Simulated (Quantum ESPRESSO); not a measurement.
# Slabs cut along (100) from LiF: ionisation potential against thickness (PBEsol, Quantum ESPRESSO)

How thick must slabs cut along (100) from LiF be for steady band edges?

All values are computed: Quantum ESPRESSO 7.5, PBEsol, plane waves, scalar-relativistic unless marked; slabs or sheets with vacuum, the vacuum level from the planar mean of the electrostatic potential. 1×1 cells on a fixed bulk lattice, relaxed; L is the slab's thickness including one mean plane spacing.

| L (Å) | atoms | ionisation potential (eV) | affinity (eV) | gap (eV) |
| --- | --- | --- | --- | --- |
| 8 | 8 | 7.67 | 0.77 | 6.90 |
| 12 | ? | ? | ? | ? |
| 16 | 16 | 7.68 | 0.76 | 6.92 |
| 20 | 20 | 7.68 | 0.75 | 6.93 |

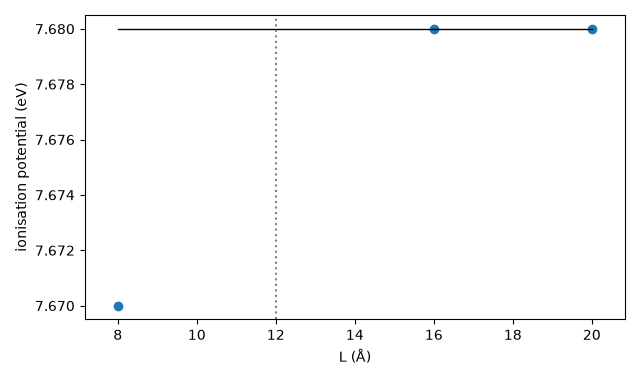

The shown rows (points), the fit (line) and the place of the withheld row (dotted).

**Fit.** The shown values lie within 0.01 eV of their mean, 7.68 eV, with no steady drift. The mean serves as the estimate. The gap goes from 6.90 to 6.93 eV, so it doesn't close as confined bulk bands would. In the thickest slab the valence top (50 % in the top region, 0 % in the middle) and the lowest empty level (39 % in the top region, 0 % in the middle) keep to the faces, so a surface state forms that edge.

**The withheld row.** The prediction is the mean = 7.68 eV. The run gave atoms 12, ionisation potential 7.68 eV, affinity 0.76 eV, gap 6.92 eV. The miss in ionisation potential is +0.00 eV, within the scatter of the fitted rows.

Kohn–Sham gaps are too small, so the affinities are too large and the ionisation potentials usually too small; differences between like compounds are more trustworthy than the values.

Wall times in the study that this comes from, which may hold more runs than are used here (PBEsol, LiF, cutoff 544.2 eV), on shared hosts:

| program | run | atoms | k-mesh | hardware | runs | wall time |
| --- | --- | --- | --- | --- | --- | --- |
| Quantum ESPRESSO's pw.x | relaxation of atoms | 8 | 10×10×1 | 4 MPI ranks of Arm Neoverse V1 | 1 | 4.3 min |
| Quantum ESPRESSO's pw.x | SCF | 8 | 12×12×1 | 4 MPI ranks of Arm Neoverse V1 | 1 | 50 s |
| Quantum ESPRESSO's pp.x and average.x | post-processing | 8 | 12×12×1 | 1 thread of Arm Neoverse V1 | 1 | 1.5 s |
| Quantum ESPRESSO's projwfc.x | projections | 8 | 12×12×1 | 4 MPI ranks of Arm Neoverse V1 | 1 | 1.1 s |
| Quantum ESPRESSO's pw.x | relaxation of atoms | 12 | 10×10×1 | 8 MPI ranks of Arm Neoverse N1 | 1 | 15 min |
| Quantum ESPRESSO's pw.x | SCF | 12 | 12×12×1 | 8 MPI ranks of Arm Neoverse N1 | 1 | 1.8 min |
| Quantum ESPRESSO's pp.x and average.x | post-processing | 12 | 12×12×1 | 1 thread of Arm Neoverse N1 | 1 | 1.9 s |
| Quantum ESPRESSO's projwfc.x | projections | 12 | 12×12×1 | 8 MPI ranks of Arm Neoverse N1 | 1 | 2 s |
| Quantum ESPRESSO's pw.x | relaxation of atoms | 16 to 20 | 10×10×1 | 4 MPI ranks of Arm Neoverse V2 | 2 | 25 to 28 min each |
| Quantum ESPRESSO's pw.x | SCF | 16 to 20 | 12×12×1 | 4 MPI ranks of Arm Neoverse V2 | 2 | 2.4 to 3.9 min each |
| Quantum ESPRESSO's pp.x and average.x | post-processing | 16 to 20 | 12×12×1 | 1 thread of Arm Neoverse V2 | 2 | 1.5 to 1.6 s each |
| Quantum ESPRESSO's projwfc.x | projections | 16 to 20 | 12×12×1 | 4 MPI ranks of Arm Neoverse V2 | 2 | 1.9 to 2.6 s each |

Each time is that of one step. Some steps read the files of earlier runs, which need not all be listed here.
